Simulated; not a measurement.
# C₆H₁₀F₄O₄S: one molecule under many settings

Aim: run C₆H₁₀F₄O₄S under a spread of inputs, and see what each costs and gives.

Computed with an electronic-structure code, Gaussian basis. Level: the settings change from run to run.

4 further runs of the same task are left out: 4 that didn't finish.

### Step 1. The molecule

The structure was relaxed beforehand with PBE-D4/def2-SVP.

25 atoms, charge 0, spin multiplicity 1.

Atoms are counted from 1 here; the program's logs count them from 0.

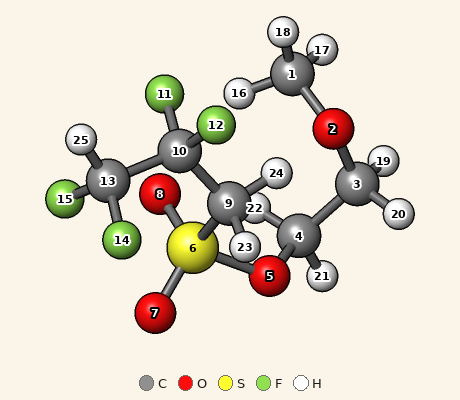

The geometry (carbon grey, oxygen red, sulfur yellow, fluorine green, hydrogen white); atoms are numbered from 1 in the order of the file.

Geometry (Å):

```xyz
25
C6H10F4O4S
C     2.1710    0.2689   -1.2997
O     1.9511    0.8101   -0.0036
C     2.4937    0.0554    1.0639
C     1.7433   -1.2338    1.3782
O     0.4027   -0.9783    1.8432
S    -0.8517   -1.0949    0.7413
O    -1.9877   -1.6045    1.5101
O    -0.3530   -1.7604   -0.4769
C    -1.0955    0.6809    0.4187
C    -1.8740    1.0265   -0.8413
F    -1.1912    0.6315   -1.9547
F    -1.9758    2.3961   -0.8851
C    -3.3120    0.4797   -0.9491
F    -3.9877    0.8017    0.1868
F    -3.2862   -0.8679   -1.0876
H     1.6138   -0.6794   -1.4647
H     3.2581    0.0991   -1.4834
H     1.7984    1.0163   -2.0261
H     3.5643   -0.2035    0.8667
H     2.4655    0.7201    1.9523
H     2.2521   -1.7668    2.2082
H     1.7088   -1.9173    0.5047
H    -1.6115    1.0803    1.3103
H    -0.0737    1.1039    0.3161
H    -3.8229    0.9364   -1.8281
```

### Step 2. LC-wPBE/def2-SVP

Set apart from the defaults: charge +1, multiplicity 2, atoms shaken by 0.15 Å, density fitting with def2-universal-jkfit.

in.yaml reads:

```yaml
crystal:
  periodic: [false, false, false]
  atoms:
    - {symbol: C, position_ang: [2.021980, 0.247875, -1.279144]}
    - {symbol: O, position_ang: [2.183392, 0.808849, -0.065566]}
    - {symbol: C, position_ang: [2.372522, 0.005101, 0.951173]}
    - {symbol: C, position_ang: [1.650041, -1.185363, 1.328108]}
    - {symbol: O, position_ang: [0.431078, -1.114431, 1.696967]}
    - {symbol: S, position_ang: [-0.935407, -1.214187, 0.891257]}
    - {symbol: O, position_ang: [-2.022263, -1.629698, 1.416840]}
    - {symbol: O, position_ang: [-0.194089, -1.672463, -0.392765]}
    - {symbol: C, position_ang: [-0.993383, 0.521477, 0.460916]}
    - {symbol: C, position_ang: [-2.006673, 1.082012, -0.724553]}
    - {symbol: F, position_ang: [-1.246532, 0.854178, -1.678466]}
    - {symbol: F, position_ang: [-2.148327, 2.198900, -1.029576]}
    - {symbol: C, position_ang: [-3.464860, 0.395032, -1.074199]}
    - {symbol: F, position_ang: [-4.000627, 0.738924, 0.380928]}
    - {symbol: F, position_ang: [-3.420272, -0.870213, -1.141294]}
    - {symbol: H, position_ang: [1.663416, -0.818112, -1.420747]}
    - {symbol: H, position_ang: [2.973966, 0.206501, -1.503162]}
    - {symbol: H, position_ang: [1.482789, 0.886738, -2.045648]}
    - {symbol: H, position_ang: [3.657827, -0.417836, 0.703711]}
    - {symbol: H, position_ang: [2.227242, 1.143472, 2.093354]}
    - {symbol: H, position_ang: [2.135881, -1.709002, 2.234620]}
    - {symbol: H, position_ang: [1.514130, -2.015624, 0.361501]}
    - {symbol: H, position_ang: [-1.647150, 1.057590, 1.284470]}
    - {symbol: H, position_ang: [0.043931, 1.235280, 0.083474]}
    - {symbol: H, position_ang: [-3.673880, 1.092738, -1.789948]}
basis:
  gaussian: {orbitals: def2-SVP, fitting: {mean_field: def2-universal-jkfit}}
total_charge: 1
magnetization: {spin_polarized: true, initial_magnetization: 1}
hamiltonian: {xc: {name: LC-wPBE}}
scf: {omitted_lower_state_checks: [starts]}
output: {forces: true}
```

Started as:

```sh
dft run in.yaml --threads 4 --pin off --events-out ev --progress --plain --max-ram 6963MiB
```

Output, shortened:

```text
Functional definition: LC-wPBE
  name "LC-wPBE"
  cite "Vydrov & Scuseria, J. Chem. Phys. 125, 234109 (2006) doi:10.1063/1.2409292"
  cite "Heyd & Scuseria, J. Chem. Phys. 120, 7274 (2004) doi:10.1063/1.1668634"
  cite "Ernzerhof & Perdew, J. Chem. Phys. 109, 3313 (1998) doi:10.1063/1.476928"
  cite "Perdew, Burke & Ernzerhof, Phys. Rev. Lett. 77, 3865 (1996) doi:10.1103/PhysRevLett.77.3865"
  parent pbe
[...]
1374 factors; integrals over basis functions are off by at most 3.7e-1 eV
1374 factors; integrals over basis functions are off by at most 1.8e-6 eV
[...]
mean field -36209.62781059 eV, -1330.6792782720 hartree, gradient 1.9e-5 eV, S^2 0.768024; 0 other end points of the search recorded, 0 dependent functions left out
[...]
reference -36209.62781060 eV, -1330.6792782723 hartree; 65, 64 occupied and 199, 200 virtual orbitals, 1374 factors
Total energy: -36209.62781060 eV, -1330.6792782723 hartree
Atom 0 at     2.021980     0.247875    -1.279144 Å, force    -5.864761    -1.239004    -3.288542 eV/Å
Atom 1 at     2.183392     0.808849    -0.065566 Å, force    -1.233353     0.664558     0.545708 eV/Å
Atom 2 at     2.372522     0.005101     0.951173 Å, force     3.854794     3.624705     4.677562 eV/Å
Atom 3 at     1.650041    -1.185363     1.328108 Å, force     3.535095    -6.796555    -3.063948 eV/Å
Atom 4 at     0.431078    -1.114431     1.696967 Å, force    -6.492909     1.942214     6.012811 eV/Å
[...]
Atom 9 at    -2.006673     1.082012    -0.724553 Å, force    -0.928107   -12.632174     2.947850 eV/Å
Atom 10 at    -1.246532     0.854178    -1.678466 Å, force     6.972136    -7.041755    -8.725144 eV/Å
Atom 11 at    -2.148327     2.198900    -1.029576 Å, force    -4.538177    16.556148     2.745725 eV/Å
Atom 12 at    -3.464860     0.395032    -1.074199 Å, force     4.508772     1.503975     9.758298 eV/Å
Atom 13 at    -4.000627     0.738924     0.380928 Å, force     0.184941    -0.719208    -3.998773 eV/Å
Atom 14 at    -3.420272    -0.870213    -1.141294 Å, force    -0.794251    -1.529709    -1.115752 eV/Å
Atom 15 at     1.663416    -0.818112    -1.420747 Å, force    -0.196205     1.058140     1.073492 eV/Å
Atom 16 at     2.973966     0.206501    -1.503162 Å, force     5.956177    -0.174598    -2.547148 eV/Å
Atom 17 at     1.482789     0.886738    -2.045648 Å, force     0.601029    -0.243227     1.211009 eV/Å
Atom 18 at     3.657827    -0.417836     0.703711 Å, force    -2.909790     1.416306     1.387639 eV/Å
Atom 19 at     2.227242     1.143472     2.093354 Å, force     0.957495    -3.475394    -2.826391 eV/Å
Atom 20 at     2.135881    -1.709002     2.234620 Å, force     0.407848     0.879593    -1.682570 eV/Å
Atom 21 at     1.514130    -2.015624     0.361501 Å, force     1.347414     2.012407     2.226310 eV/Å
Atom 22 at    -1.647150     1.057590     1.284470 Å, force     2.158751    -0.868228    -0.363683 eV/Å
Atom 23 at     0.043931     1.235280     0.083474 Å, force    -3.185104    -2.828455     1.865449 eV/Å
Atom 24 at    -3.673880     1.092738    -1.789948 Å, force    -2.737324     1.259336    -2.925827 eV/Å
Dipole moment:     2.434931     0.382885     0.014183 e Å
Checks for a lower state left out: starts
```

Wall time 69 s (4 threads of Intel Xeon at 2.50GHz, shared host); peak memory 1.7 GiB.

Largest force 26.010 eV/Å, ⟨S²⟩ 0.768.

### Step 3. HSE06/6-31++G**

Set apart from the defaults: charge +1, multiplicity 2, D3(BJ) dispersion.

in.yaml reads:

```yaml
crystal:
  periodic: [false, false, false]
  atoms:
    - {symbol: C, position_ang: [2.171049, 0.268904, -1.299748]}
    - {symbol: O, position_ang: [1.951135, 0.810073, -0.003620]}
    - {symbol: C, position_ang: [2.493671, 0.055362, 1.063894]}
    - {symbol: C, position_ang: [1.743301, -1.233798, 1.378181]}
    - {symbol: O, position_ang: [0.402704, -0.978261, 1.843158]}
    - {symbol: S, position_ang: [-0.851655, -1.094928, 0.741340]}
    - {symbol: O, position_ang: [-1.987738, -1.604529, 1.510079]}
    - {symbol: O, position_ang: [-0.352963, -1.760424, -0.476944]}
    - {symbol: C, position_ang: [-1.095547, 0.680917, 0.418705]}
    - {symbol: C, position_ang: [-1.873996, 1.026480, -0.841339]}
    - {symbol: F, position_ang: [-1.191178, 0.631505, -1.954718]}
    - {symbol: F, position_ang: [-1.975773, 2.396133, -0.885143]}
    - {symbol: C, position_ang: [-3.312039, 0.479748, -0.949072]}
    - {symbol: F, position_ang: [-3.987680, 0.801686, 0.186780]}
    - {symbol: F, position_ang: [-3.286241, -0.867852, -1.087611]}
    - {symbol: H, position_ang: [1.613832, -0.679401, -1.464682]}
    - {symbol: H, position_ang: [3.258121, 0.099066, -1.483420]}
    - {symbol: H, position_ang: [1.798394, 1.016258, -2.026083]}
    - {symbol: H, position_ang: [3.564268, -0.203527, 0.866650]}
    - {symbol: H, position_ang: [2.465520, 0.720067, 1.952339]}
    - {symbol: H, position_ang: [2.252051, -1.766829, 2.208216]}
    - {symbol: H, position_ang: [1.708793, -1.917337, 0.504734]}
    - {symbol: H, position_ang: [-1.611469, 1.080315, 1.310267]}
    - {symbol: H, position_ang: [-0.073679, 1.103938, 0.316113]}
    - {symbol: H, position_ang: [-3.822870, 0.936423, -1.828065]}
basis:
  gaussian: {orbitals: "6-31++G**"}
total_charge: 1
magnetization: {spin_polarized: true, initial_magnetization: 1}
hamiltonian: {xc: {name: HSE06}, dispersion: d3bj}
output: {forces: true}
```

Same command.

Output:

```text
Functional definition: HSE06
  name "HSE06"
  cite "Heyd, Scuseria & Ernzerhof, J. Chem. Phys. 118, 8207 (2003) doi:10.1063/1.1564060"
  cite "Krukau, Vydrov, Izmaylov & Scuseria, J. Chem. Phys. 125, 224106 (2006) doi:10.1063/1.2404663"
  cite "Heyd & Scuseria, J. Chem. Phys. 120, 7274 (2004) doi:10.1063/1.1668634"
  cite "Ernzerhof & Perdew, J. Chem. Phys. 109, 3313 (1998) doi:10.1063/1.476928"
  cite "Perdew, Burke & Ernzerhof, Phys. Rev. Lett. 77, 3865 (1996) doi:10.1103/PhysRevLett.77.3865"
  parent pbe
  parameter a = 0.25
  parameter omega = 0.11/bohr
  # The whole range is PBE's own exchange, as in plane waves. The composition of these papers is wPBEh.
  exchange = pbe_x - a*pbe_x_sr(omega) + a*exact_x_sr(omega)
  correlation = pbe_c
3048 factors; integrals over basis functions are off by at most 1.3e-3 eV
256 factors; integrals over basis functions are off by at most 2.8e-7 eV
a decomposition lacks memory, so integrals are fitted
3341 factors; their error is unknown
256 factors; integrals over basis functions are off by at most 2.8e-7 eV
mean field evaluation 1: about -36213.6538 eV, gradient 7.2e1 eV
mean field evaluation 2: about -36193.2165 eV, gradient 1.0e2 eV
mean field evaluation 4: about -36231.8593 eV, gradient 1.8e1 eV
mean field evaluation 8: about -36233.1629 eV, gradient 1.0e0 eV
mean field evaluation 16: about -36233.2464 eV, gradient 3.3e-2 eV
mean field evaluation 32: about -36228.9248 eV, gradient 2.5e1 eV
mean field -36233.24644893 eV, -1331.5472472217 hartree, gradient 2.1e-5 eV, S^2 0.754694; 8 other end points of the search recorded, 0 dependent functions left out
the calculation of the forces begins
reference -36233.24658459 eV, -1331.5472522069 hartree; 65, 64 occupied and 284, 285 virtual orbitals, 3341 factors
Total energy: -36233.76654409 eV, -1331.5663603661 hartree
Atom 0 at     2.171049     0.268904    -1.299748 Å, force     0.298247     0.704910    -1.058909 eV/Å
Atom 1 at     1.951135     0.810073    -0.003620 Å, force     0.557836    -1.324967     0.111614 eV/Å
Atom 2 at     2.493671     0.055362     1.063894 Å, force     0.854426     1.812709     0.530017 eV/Å
Atom 3 at     1.743301    -1.233798     1.378181 Å, force    -1.590511    -1.635099     0.203181 eV/Å
Atom 4 at     0.402704    -0.978261     1.843158 Å, force     1.193170    -0.007923    -0.331781 eV/Å
Atom 5 at    -0.851655    -1.094928     0.741340 Å, force    -1.302872    -0.657942    -1.060054 eV/Å
Atom 6 at    -1.987738    -1.604529     1.510079 Å, force     1.312876     0.370547    -0.501887 eV/Å
Atom 7 at    -0.352963    -1.760424    -0.476944 Å, force    -0.120198     0.694086     1.380541 eV/Å
Atom 8 at    -1.095547     0.680917     0.418705 Å, force     0.254088    -0.264387     0.548699 eV/Å
Atom 9 at    -1.873996     1.026480    -0.841339 Å, force    -0.056531     0.468812    -0.549338 eV/Å
Atom 10 at    -1.191178     0.631505    -1.954718 Å, force    -0.179543     0.168381     0.444810 eV/Å
Atom 11 at    -1.975773     2.396133    -0.885143 Å, force     0.184017    -0.788591     0.118948 eV/Å
Atom 12 at    -3.312039     0.479748    -0.949072 Å, force    -0.688663     0.064457    -0.236426 eV/Å
Atom 13 at    -3.987680     0.801686     0.186780 Å, force     0.367186    -0.173611    -0.425898 eV/Å
Atom 14 at    -3.286241    -0.867852    -1.087611 Å, force     0.094339     0.483262     0.148432 eV/Å
Atom 15 at     1.613832    -0.679401    -1.464682 Å, force     0.066439     0.193420     0.364337 eV/Å
Atom 16 at     3.258121     0.099066    -1.483420 Å, force    -0.524196    -0.050536     0.321160 eV/Å
Atom 17 at     1.798394     1.016258    -2.026083 Å, force     0.078428    -0.331021     0.446089 eV/Å
Atom 18 at     3.564268    -0.203527     0.866650 Å, force    -0.678492    -0.091960    -0.150068 eV/Å
Atom 19 at     2.465520     0.720067     1.952339 Å, force    -0.143734    -0.271069    -0.477826 eV/Å
Atom 20 at     2.252051    -1.766829     2.208216 Å, force    -0.087253     0.560141    -0.270437 eV/Å
Atom 21 at     1.708793    -1.917337     0.504734 Å, force     0.009934     0.392960     0.222014 eV/Å
Atom 22 at    -1.611469     1.080315     1.310267 Å, force     0.261405    -0.081401    -0.296848 eV/Å
Atom 23 at    -0.073679     1.103938     0.316113 Å, force    -0.449803     0.018865     0.048361 eV/Å
Atom 24 at    -3.822870     0.936423    -1.828065 Å, force     0.289404    -0.254045     0.471268 eV/Å
Dipole moment:     2.518648     0.379377     0.114965 e Å
```

Run time: 5.2 min. Hardware: 4 threads of Intel Xeon at 2.50GHz, shared host; peak memory 2.3 GiB.

Largest force 2.290 eV/Å, ⟨S²⟩ 0.755.

### Step 4. PBE/6-31G*

This run has atoms shaken by 0.08 Å, D3(BJ) dispersion.

in.yaml reads:

```yaml
crystal:
  periodic: [false, false, false]
  atoms:
    - {symbol: C, position_ang: [2.163535, 0.233555, -1.314658]}
    - {symbol: O, position_ang: [1.956859, 0.806597, 0.013864]}
    - {symbol: C, position_ang: [2.413556, 0.069541, 1.088153]}
    - {symbol: C, position_ang: [1.762784, -1.254656, 1.351781]}
    - {symbol: O, position_ang: [0.405574, -1.017612, 1.907189]}
    - {symbol: S, position_ang: [-0.838556, -1.100425, 0.626053]}
    - {symbol: O, position_ang: [-1.933271, -1.389776, 1.504305]}
    - {symbol: O, position_ang: [-0.481810, -1.706766, -0.479526]}
    - {symbol: C, position_ang: [-1.073053, 0.610610, 0.406526]}
    - {symbol: C, position_ang: [-1.817488, 1.043338, -0.882168]}
    - {symbol: F, position_ang: [-1.256165, 0.632753, -2.092804]}
    - {symbol: F, position_ang: [-1.940770, 2.550501, -0.949475]}
    - {symbol: C, position_ang: [-3.220397, 0.477820, -0.986155]}
    - {symbol: F, position_ang: [-3.930912, 0.936977, 0.089543]}
    - {symbol: F, position_ang: [-3.232867, -0.975038, -1.021707]}
    - {symbol: H, position_ang: [1.694079, -0.723789, -1.540502]}
    - {symbol: H, position_ang: [3.302903, 0.212718, -1.459629]}
    - {symbol: H, position_ang: [1.674767, 1.005787, -2.041782]}
    - {symbol: H, position_ang: [3.431650, -0.157539, 0.816037]}
    - {symbol: H, position_ang: [2.508164, 0.697761, 1.962332]}
    - {symbol: H, position_ang: [2.361784, -1.822447, 2.339744]}
    - {symbol: H, position_ang: [1.602387, -1.914819, 0.416950]}
    - {symbol: H, position_ang: [-1.746464, 1.145818, 1.363835]}
    - {symbol: H, position_ang: [0.006179, 1.103580, 0.397306]}
    - {symbol: H, position_ang: [-3.911534, 1.095287, -1.857589]}
basis:
  gaussian: {orbitals: "6-31G*"}
hamiltonian: {xc: {name: PBE}, dispersion: d3bj}
```

The command is unchanged.

Output:

```text
Functional definition: PBE
  name "PBE"
  cite "Perdew, Burke & Ernzerhof, Phys. Rev. Lett. 77, 3865 (1996) doi:10.1103/PhysRevLett.77.3865"
  parent pbe
  parameter kappa = 0.804
  parameter beta = 0.06672455060314922
  exchange = pbe_x(kappa = kappa, mu = beta*pi^2/3)
  correlation = pbe_c(beta = beta)
2696 factors; their error is unknown
mean field evaluation 1: about -36219.1011 eV, gradient 1.0e2 eV
mean field evaluation 2: about -36171.2789 eV, gradient 1.9e2 eV
mean field evaluation 4: about -36237.1693 eV, gradient 1.5e1 eV
mean field evaluation 8: about -36237.5982 eV, gradient 3.6e-1 eV
mean field evaluation 16: about -36237.3897 eV, gradient 7.3e-3 eV
mean field -36237.38965050 eV, -1331.6995070708 hartree, gradient 8.1e-5 eV, S^2 0.000000; 0 other end points of the search recorded, 0 dependent functions left out
reference -36237.38968111 eV, -1331.6995081958 hartree; 65, 65 occupied and 184, 184 virtual orbitals, 2696 factors
Total energy: -36238.14631435 eV, -1331.7273139546 hartree
```

Run time: 12 s. Hardware: 4 threads of Intel Xeon at 2.50GHz, shared host.

### Step 5. RPBE/aug-cc-pVDZ

This run has density fitting with cc-pVTZ-jkfit.

in.yaml reads:

```yaml
crystal:
  periodic: [false, false, false]
  atoms:
    - {symbol: C, position_ang: [2.171049, 0.268904, -1.299748]}
    - {symbol: O, position_ang: [1.951135, 0.810073, -0.003620]}
    - {symbol: C, position_ang: [2.493671, 0.055362, 1.063894]}
    - {symbol: C, position_ang: [1.743301, -1.233798, 1.378181]}
    - {symbol: O, position_ang: [0.402704, -0.978261, 1.843158]}
    - {symbol: S, position_ang: [-0.851655, -1.094928, 0.741340]}
    - {symbol: O, position_ang: [-1.987738, -1.604529, 1.510079]}
    - {symbol: O, position_ang: [-0.352963, -1.760424, -0.476944]}
    - {symbol: C, position_ang: [-1.095547, 0.680917, 0.418705]}
    - {symbol: C, position_ang: [-1.873996, 1.026480, -0.841339]}
    - {symbol: F, position_ang: [-1.191178, 0.631505, -1.954718]}
    - {symbol: F, position_ang: [-1.975773, 2.396133, -0.885143]}
    - {symbol: C, position_ang: [-3.312039, 0.479748, -0.949072]}
    - {symbol: F, position_ang: [-3.987680, 0.801686, 0.186780]}
    - {symbol: F, position_ang: [-3.286241, -0.867852, -1.087611]}
    - {symbol: H, position_ang: [1.613832, -0.679401, -1.464682]}
    - {symbol: H, position_ang: [3.258121, 0.099066, -1.483420]}
    - {symbol: H, position_ang: [1.798394, 1.016258, -2.026083]}
    - {symbol: H, position_ang: [3.564268, -0.203527, 0.866650]}
    - {symbol: H, position_ang: [2.465520, 0.720067, 1.952339]}
    - {symbol: H, position_ang: [2.252051, -1.766829, 2.208216]}
    - {symbol: H, position_ang: [1.708793, -1.917337, 0.504734]}
    - {symbol: H, position_ang: [-1.611469, 1.080315, 1.310267]}
    - {symbol: H, position_ang: [-0.073679, 1.103938, 0.316113]}
    - {symbol: H, position_ang: [-3.822870, 0.936423, -1.828065]}
basis:
  gaussian: {orbitals: aug-cc-pVDZ, fitting: {mean_field: cc-pVTZ-jkfit}}
hamiltonian: {xc: {name: RPBE}}
```

Launched as before.

Output:

```text
Functional definition: RPBE
  name "RPBE"
  cite "Hammer, Hansen & Nørskov, Phys. Rev. B 59, 7413 (1999) doi:10.1103/PhysRevB.59.7413"
  cite "Perdew, Burke & Ernzerhof, Phys. Rev. Lett. 77, 3865 (1996) doi:10.1103/PhysRevLett.77.3865"
  parameter kappa = 0.804
  parameter beta = 0.06672455060314922
  exchange = rpbe_x(kappa = kappa, mu = beta*pi^2/3)
  correlation = pbe_c(beta = beta)
1527 factors; integrals over basis functions are off by at most 2.2e-1 eV
mean field evaluation 1: about -36249.1552 eV, gradient 1.1e2 eV
mean field evaluation 2: about -36193.2516 eV, gradient 2.0e2 eV
mean field evaluation 4: about -36273.8754 eV, gradient 1.8e1 eV
mean field evaluation 8: about -36274.5339 eV, gradient 5.0e-1 eV
mean field evaluation 16: about -36274.5338 eV, gradient 1.1e-3 eV
mean field -36274.53377194 eV, -1333.0645283567 hartree, gradient 6.3e-5 eV, S^2 0.000000; 0 other end points of the search recorded, 0 dependent functions left out
reference -36274.53388711 eV, -1333.0645325891 hartree; 65, 65 occupied and 374, 374 virtual orbitals, 1527 factors
Total energy: -36274.53388711 eV, -1333.0645325891 hartree
```

Run time: 35 s. Hardware: 4 threads of Intel Xeon at 2.50GHz, shared host; peak memory 1.8 GiB.

### Step 6. The runs in one table

```
           level  charge  multiplicity  geometry  functions  energy (eV)     time
LC-wPBE/def2-SVP       1             2    shaken        264   -36209.628     69 s
 HSE06/6-31++G**       1             2   relaxed        349   -36233.767  5.2 min
      PBE/6-31G*       0             1    shaken        249   -36238.146     12 s
RPBE/aug-cc-pVDZ       0             1   relaxed        439   -36274.534     35 s
```

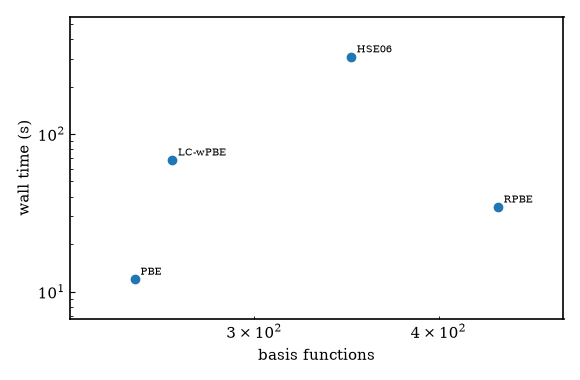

Wall time against the number of basis functions (shared host).

### Step 7. Outcome

| quantity | value |
| --- | --- |
| runs | 4 |
| quickest | PBE/6-31G*, 12 s |
| slowest | HSE06/6-31++G**, 5.2 min |

In words: The runs differ in state or geometry as well as level, so their energies can't be set against each other. Run time spans a factor of 26, from PBE/6-31G* to HSE06/6-31++G**. The jobs differ in tasks and options as well as level.
